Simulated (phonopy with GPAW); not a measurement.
# BaZrO₃: zone-centre modes as displacements

BaZrO₃, cubic, space group Pm3̄m (No. 221). The arrows show how the atoms move in three of the vibrations at the zone centre; half a period later all arrows turn round. Modes computed with LDA in GPAW and phonopy from the forces in 1 × 1 × 1 supercells with displaced atoms (6 × 6 × 6 k-points for the unit cell).

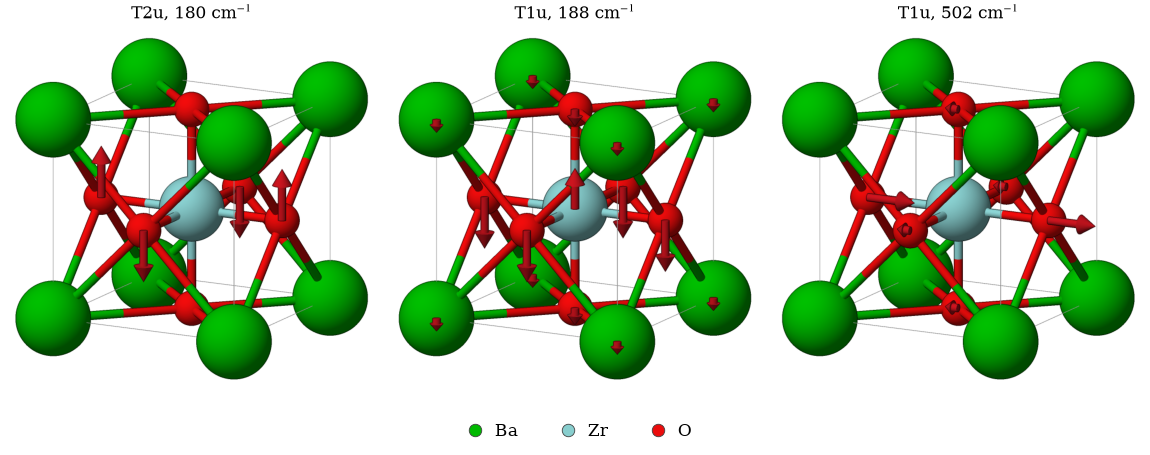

- The T2u mode at 180 cm⁻¹ is threefold, so the motion can also point elsewhere; in it only O atoms move.
- The T1u mode at 188 cm⁻¹ is threefold, so the motion can also point elsewhere; in it Zr has 57 % of the kinetic energy.
- The T1u mode at 502 cm⁻¹ is threefold, so the motion can also point elsewhere; in it O has 98 % of the kinetic energy.

Measured cost: 24 s on 4 MPI ranks of AMD EPYC 9R45 (Zen 5), shared host (GPAW, forces on displaced supercells, LDA, BaZrO3, 5 atoms, k-mesh 6×6×6, supercell 1×1×1).
